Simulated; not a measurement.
# CH₃AlCl₂: a spread of methods and bases, part 2 of 2

Gaussian basis; the settings change from run to run.

## 7. r2SCAN50/6-31G

Options: relativity set to scalar, high accuracy.

Contents of in.yaml:

```yaml
crystal:
  periodic: [false, false, false]
  atoms:
    - {symbol: Cl, position_ang: [-1.524829, 0.557638, 0.696391]}
    - {symbol: C, position_ang: [-0.027117, 0.923788, -0.333417]}
    - {symbol: Al, position_ang: [0.431726, -0.871477, 0.261304]}
    - {symbol: Cl, position_ang: [-0.049463, -2.455446, -1.031093]}
    - {symbol: H, position_ang: [-0.391586, 1.107919, -1.340466]}
    - {symbol: H, position_ang: [0.425059, 1.813224, 0.097388]}
    - {symbol: H, position_ang: [1.197510, -1.143544, 1.604194]}
basis:
  gaussian: {orbitals: 6-31G}
hamiltonian: {xc: {name: r2SCAN50}, pseudopotentials: {relativity: scalar}}
accuracy: high
output: {forces: true}
```

Started as:

```
> dft run in.yaml --threads 2 --pin off --events-out ev --progress --plain --max-ram 4352MiB
```

Log (excerpt; [...] marks lines left out):

```text
Functional definition: r2SCAN50
  name "r2SCAN50"
  cite "Bursch, Neugebauer, Ehlert & Grimme, J. Chem. Phys. 156, 134105 (2022) doi:10.1063/5.0086040"
  cite "Furness, Kaplan, Ning, Perdew & Sun, J. Phys. Chem. Lett. 11, 8208 (2020) doi:10.1021/acs.jpclett.0c02405"
  cite "Furness, Kaplan, Ning, Perdew & Sun, J. Phys. Chem. Lett. 11, 9248 (2020) doi:10.1021/acs.jpclett.0c03077"
  parent r2scan
[...]
1317 factors; integrals over basis functions are off by at most 3.7e-9 eV
[...]
mean field -32801.91029663 eV, -1205.4479694679 hartree, gradient 2.3e-8 eV, S^2 0.000000; 0 other end points of the search recorded, 0 dependent functions left out
[...]
reference -32801.91029719 eV, -1205.4479694882 hartree; 28, 28 occupied and 26, 26 virtual orbitals, 1317 factors
Total energy: -32801.91029719 eV, -1205.4479694882 hartree
Relativity: scalar
Atom 0 at    -1.524829     0.557638     0.696391 Å, force    -1.732248     0.115884     0.942264 eV/Å
Atom 1 at    -0.027117     0.923788    -0.333417 Å, force     0.802876     0.661020    -0.835961 eV/Å
Atom 2 at     0.431726    -0.871477     0.261304 Å, force     0.980235     0.610852     0.620785 eV/Å
Atom 3 at    -0.049463    -2.455446    -1.031093 Å, force    -0.302298    -0.972728    -0.798906 eV/Å
Atom 4 at    -0.391586     1.107919    -1.340466 Å, force     0.228532    -0.081107     0.212324 eV/Å
Atom 5 at     0.425059     1.813224     0.097388 Å, force     0.031559    -0.304187    -0.174340 eV/Å
Atom 6 at     1.197510    -1.143544     1.604194 Å, force    -0.008656    -0.029735     0.033833 eV/Å
Dipole moment:     0.305091     0.605227     0.071808 e Å
```

Wall time 10 s (2 threads of Arm Neoverse V1, shared host); peak memory 0.25 GiB.

Largest force 1.975 eV/Å, dipole 3.27 D.

## 8. wB97M-V/def2-TZVPD

Set apart from the defaults: high accuracy.

in.yaml, as its differences from that of step 7:

```diff
@@ -11,4 +11,4 @@
 basis:
-  gaussian: {orbitals: 6-31G}
-hamiltonian: {xc: {name: r2SCAN50}, pseudopotentials: {relativity: scalar}}
+  gaussian: {orbitals: def2-TZVPD}
+hamiltonian: {xc: {name: wB97M-V}}
 accuracy: high
```

Same command.

Log (excerpt; [...] marks lines left out):

```text
Functional definition: wB97M-V
  name "wB97M-V"
  cite "Mardirossian & Head-Gordon, J. Chem. Phys. 144, 214110 (2016) doi:10.1063/1.4952647"
  cite "Becke, J. Chem. Phys. 107, 8554 (1997) doi:10.1063/1.475007"
  cite "Vydrov & Van Voorhis, J. Chem. Phys. 133, 244103 (2010) doi:10.1063/1.3521275"
  # Of w^i u^j: cxij and so on, Table III.
[...]
  gx(w, u) = 1 - cx + cx01*u + cx10*w
  gss(w, u) = css00 + css04*u^4 + css10*w + css20*w^2 + css43*w^4*u^3
  gos(w, u) = cos00 + cos10*w + (cos20 + cos21*u)*w^2 + (cos60 + cos61*u)*w^6
[...]
      + integral(e_c_pw_mod_opposite_spin*gos(b97_w_opposite, b97_u_opposite)) + vv10(b, c)
3190 factors; integrals over basis functions are off by at most 3.8e-9 eV
616 factors; integrals over basis functions are off by at most 1.7e-9 eV
[...]
mean field -32729.24943311 eV, -1202.7777319846 hartree, gradient 5.3e-8 eV, S^2 0.000000; 0 other end points of the search recorded, 0 dependent functions left out
[...]
reference -32729.24944058 eV, -1202.7777322591 hartree; 28, 28 occupied and 171, 171 virtual orbitals, 3190 factors
Total energy: -32729.24944058 eV, -1202.7777322591 hartree
Atom 0 at    -1.524829     0.557638     0.696391 Å, force    -0.162452    -0.018183     0.094013 eV/Å
Atom 1 at    -0.027117     0.923788    -0.333417 Å, force     0.134923     0.073743    -0.112102 eV/Å
Atom 2 at     0.431726    -0.871477     0.261304 Å, force     0.109200     0.017458     0.160993 eV/Å
Atom 3 at    -0.049463    -2.455446    -1.031093 Å, force    -0.017967    -0.034681    -0.038484 eV/Å
Atom 4 at    -0.391586     1.107919    -1.340466 Å, force     0.033546    -0.005951     0.066874 eV/Å
Atom 5 at     0.425059     1.813224     0.097388 Å, force    -0.029465    -0.059206    -0.042184 eV/Å
Atom 6 at     1.197510    -1.143544     1.604194 Å, force    -0.067785     0.026819    -0.129110 eV/Å
Dipole moment:     0.135878     0.481565    -0.011909 e Å
```

Wall time 1.8 min (2 threads of Arm Neoverse V1, shared host); peak memory 1.6 GiB.

Largest force 0.195 eV/Å, dipole 2.40 D.

## 9. HSE06/def2-TZVPD

This run has atoms shaken by 0.03 Å.

Contents of in.yaml:

```yaml
crystal:
  periodic: [false, false, false]
  atoms:
    - {symbol: Cl, position_ang: [-1.495444, 0.562621, 0.721916]}
    - {symbol: C, position_ang: [-0.082338, 0.948336, -0.375976]}
    - {symbol: Al, position_ang: [0.410448, -0.907931, 0.247109]}
    - {symbol: Cl, position_ang: [-0.048454, -2.495865, -0.995052]}
    - {symbol: H, position_ang: [-0.336067, 1.055585, -1.338610]}
    - {symbol: H, position_ang: [0.409097, 1.878856, 0.135934]}
    - {symbol: H, position_ang: [1.143138, -1.101574, 1.568060]}
basis:
  gaussian: {orbitals: def2-TZVPD}
hamiltonian: {xc: {name: HSE06}}
```

Launched as before.

Log (excerpt; [...] marks lines left out):

```text
Functional definition: HSE06
  name "HSE06"
  cite "Heyd, Scuseria & Ernzerhof, J. Chem. Phys. 118, 8207 (2003) doi:10.1063/1.1564060"
  cite "Krukau, Vydrov, Izmaylov & Scuseria, J. Chem. Phys. 125, 224106 (2006) doi:10.1063/1.2404663"
  cite "Heyd & Scuseria, J. Chem. Phys. 120, 7274 (2004) doi:10.1063/1.1668634"
  cite "Ernzerhof & Perdew, J. Chem. Phys. 109, 3313 (1998) doi:10.1063/1.476928"
  cite "Perdew, Burke & Ernzerhof, Phys. Rev. Lett. 77, 3865 (1996) doi:10.1103/PhysRevLett.77.3865"
  parent pbe
[...]
  # The whole range is PBE's own exchange, as in plane waves. The composition of these papers is wPBEh.
[...]
1237 factors; their error is unknown
141 factors; integrals over basis functions are off by at most 5.9e-6 eV
[...]
mean field -32717.76768939 eV, -1202.3557856857 hartree, gradient 4.2e-5 eV, S^2 0.000000; 0 other end points of the search recorded, 0 dependent functions left out
reference -32717.76775474 eV, -1202.3557880873 hartree; 28, 28 occupied and 171, 171 virtual orbitals, 1237 factors
Total energy: -32717.76775474 eV, -1202.3557880873 hartree
```

It took 4.8 s on 2 threads of Arm Neoverse V1, shared host; peak memory 0.41 GiB.

## 10. revPBE/aug-pcseg-2

This run has D4 dispersion.

Contents of in.yaml:

```yaml
crystal:
  periodic: [false, false, false]
  atoms:
    - {symbol: Cl, position_ang: [-1.524829, 0.557638, 0.696391]}
    - {symbol: C, position_ang: [-0.027117, 0.923788, -0.333417]}
    - {symbol: Al, position_ang: [0.431726, -0.871477, 0.261304]}
    - {symbol: Cl, position_ang: [-0.049463, -2.455446, -1.031093]}
    - {symbol: H, position_ang: [-0.391586, 1.107919, -1.340466]}
    - {symbol: H, position_ang: [0.425059, 1.813224, 0.097388]}
    - {symbol: H, position_ang: [1.197510, -1.143544, 1.604194]}
basis:
  gaussian: {orbitals: aug-pcseg-2}
hamiltonian: {xc: {name: revPBE}, dispersion: d4}
```

Same command.

Log:

```text
Functional definition: revPBE
  name "revPBE"
  cite "Zhang & Yang, Phys. Rev. Lett. 80, 890 (1998) doi:10.1103/PhysRevLett.80.890"
  cite "Perdew, Burke & Ernzerhof, Phys. Rev. Lett. 77, 3865 (1996) doi:10.1103/PhysRevLett.77.3865"
  parameter kappa = 1.245
  parameter beta = 0.06672455060314922
  exchange = pbe_x(kappa = kappa, mu = beta*pi^2/3)
  correlation = pbe_c(beta = beta)
1341 factors; their error is unknown
mean field evaluation 1: about -32715.2295 eV, gradient 6.6e1 eV
mean field evaluation 2: about -32692.5220 eV, gradient 1.0e2 eV
mean field evaluation 4: about -32725.6589 eV, gradient 7.6e0 eV
mean field evaluation 8: about -32725.7890 eV, gradient 1.3e-1 eV
mean field evaluation 16: about -32725.7492 eV, gradient 8.2e-5 eV
mean field -32725.74922844 eV, -1202.6491018356 hartree, gradient 2.3e-5 eV, S^2 0.000000; 0 other end points of the search recorded, 0 dependent functions left out
reference -32725.74931780 eV, -1202.6491051197 hartree; 28, 28 occupied and 237, 237 virtual orbitals, 1341 factors
Total energy: -32726.20454723 eV, -1202.6658344925 hartree
```

Wall time 5.5 s (2 threads of Arm Neoverse V1, shared host); peak memory 0.39 GiB.

## 11. The runs in one table

```csv
level,charge,multiplicity,geometry,functions,energy (eV),time
SPW92/6-31++G**,0,1,relaxed,106,-32608.667,0.95 s
B2GP-PLYP/6-31G*,0,3,relaxed,78,-32705.999,9 s
wB97X-V/cc-pVTZ-DK,0,1,relaxed,174,-32703.511,10 s
PBE-QIDH/def2-mTZVPP,0,1,shaken,110,-32710.102,5 s
r2SCAN50/6-31G,1,2,scaled,54,-32711.753,8 s
r2SCAN50/6-31G,0,1,relaxed,54,-32801.910,10 s
wB97M-V/def2-TZVPD,0,1,relaxed,199,-32729.249,1.8 min
HSE06/def2-TZVPD,0,1,shaken,199,-32717.768,4.8 s
revPBE/aug-pcseg-2,0,1,relaxed,265,-32726.205,5.5 s
```

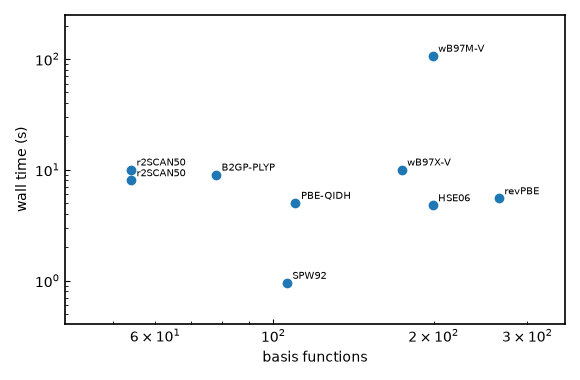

Wall time against the number of basis functions (shared host).

## 12. Outcome

The summary covers parts 1 to 2.

| quantity | value |
| --- | --- |
| runs | 9 |
| quickest | SPW92/6-31++G**, 0.95 s |
| slowest | wB97M-V/def2-TZVPD, 1.8 min |
| spread of total energies, same state and geometry | 193.2 eV |
| dipole, same state and geometry | 2.40 to 3.27 D |

In words: wB97M-V/def2-TZVPD took 112 times as long as SPW92/6-31++G**. The jobs differ in tasks and options as well as level. Total energies at one charge and spin differ by 193 eV between levels, so only differences within one level mean anything. Some of these runs are scalar-relativistic and others not, which shifts the totals of all-electron atoms past neon by eV; core potentials, where a basis has them, take the core out of the total altogether. At the PBE0-D4/def2-TZVP geometry and in the same state, runs without warnings or point charges leave forces up to 1.98 eV/Å (r2SCAN50/6-31G), against 2.3 eV/Å where the atoms were moved.
